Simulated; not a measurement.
# O3 (SMILES O=[O+][O-]): an attempt with the program

Aim: a geometry optimisation of O3.

The results are computed with an electronic-structure code.

6 further runs of the same task are left out: 1 for a known fault of the program, 2 that didn't finish, 3 set aside as unsound or not needed.

**What is known from experiment.**

Q: Where does the antisymmetric stretch lie?
A: Infrared absorption in solid neon puts ν₃ at 1039 cm⁻¹ at 6.3 K [2] and at 1040.0 cm⁻¹ at 6.5 K [3]. Ozone formed when fragments of H₂O were deposited on a substrate at 10 K absorbs at 1040 cm⁻¹ [1]. These values agree within 1 cm⁻¹, although the surroundings differ.

Q: And the symmetric stretch?
A: A weak band at 1107 cm⁻¹, seen in neon at 6.3 K after laser vaporization of amorphous Mg₂SiO₄, is assigned to ν₁; the ν₁ + ν₃ combination was not seen [2].

Q: Can these bands be compared with harmonic frequencies?
A: Not directly. They are anharmonic fundamentals, and the harmonic values lie higher, by some 50 cm⁻¹ for ν₃ and 30 cm⁻¹ for ν₁.

Q: What are the rotational constants?
A: For gaseous ¹⁷O₃, high-resolution infrared spectra give A = 3.2955, B = 0.4154 and C = 0.3682 cm⁻¹ [4]. For ¹⁶O₃ the same paper quotes 3.5000, 0.4413 and 0.3909 cm⁻¹ from earlier work [4]. Both sets belong to the (001) state, with one quantum in ν₃, and so describe neither the ground state nor the equilibrium geometry. The heavier isotope accounts for the smaller constants of ¹⁷O₃.

Q: Where is the strong ultraviolet absorption?
A: The Hartley band was found at 257 nm in ozone ice, made at 22 K by irradiating a 1:1 mixture of solid O₂ and N₂ with 1 keV electrons [5]. This is a value for a molecular solid, not for the free molecule.

Sources

[1] "Water Formation through a Quantum Tunneling Surface Reaction, OH + H2, at 10 K" (2012, arXiv:1202.1035)
[2] "Cold condensation of dust in the ISM" (2015, arXiv:1502.00388)
[3] "Separate silicate and carbonaceous solids formed from mixed atomic and molecular species diffusing in neon ice" (2020, arXiv:2002.10728)
[4] "High Resolution Infrared Spectroscopy in Support of Ozone Atmospheric Monitoring and Validation of the Potential Energy Function" (2022, doi:10.3390/molecules27030911)
[5] "Vacuum ultraviolet photoabsorption spectroscopy of space-related ices: 1 keV electron irradiation of nitrogen- and oxygen-rich ices" (2020, arXiv:2008.01783)

This is context; the session makes no direct comparison.

### 1 The molecule

The species is O3 (3 atoms), meant as a singlet with charge 0. As SMILES, `O=[O+][O-]`. The shape is that of a PBE0-D4/def2-TZVP optimisation. The run starts from this shape.

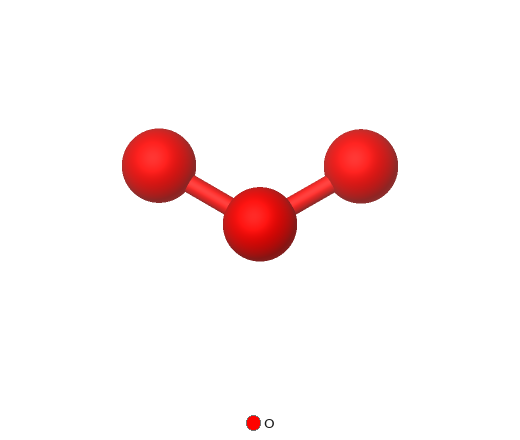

The structure, seen from a chosen angle (oxygen red).

### 2 The run

run.yaml reads:

```yaml
crystal:
  periodic: [false, false, false]
  atoms:
    - {symbol: O, position_ang: [0.848700, -0.535900, 0.409500]}
    - {symbol: O, position_ang: [-0.228900, -0.317600, -0.159400]}
    - {symbol: O, position_ang: [-0.619800, 0.853500, -0.250100]}
basis:
  gaussian:
    orbitals: CRENBL.json
    fitting: {mean_field: def2-universal-jkfit}
    final_grid: {core_spheres: 6, valence_spheres: 5, degree: 17}
hamiltonian: {xc: {name: PBE-QIDH}, dispersion: d4}
correlation: {electrons: all}
accuracy: low
scf: {omitted_lower_state_checks: [orbital_swaps, starts]}
relax: {f_tol: 0.05}
output: {orbitals: {seedname: orbitals}}
```

On the command line:

```
dft run run.yaml --threads 1 --pin off --max-ram 2610MiB --events-out events.jsonl --progress --plain --runs-dir runs
```

Log:

```text
Error: invalid value for `hamiltonian.dispersion`: no damping is tabulated for this functional; type it, or the functional that lends it
```

Wall time 0.02 s (1 thread of Arm Neoverse V1, shared host).

### 3 Diagnosis

The input was rejected.

The log says `Error: invalid value for 'hamiltonian.dispersion': no damping is tabulated for this functional; type it, or the functional that lends it`. As typed, the program can't run this.
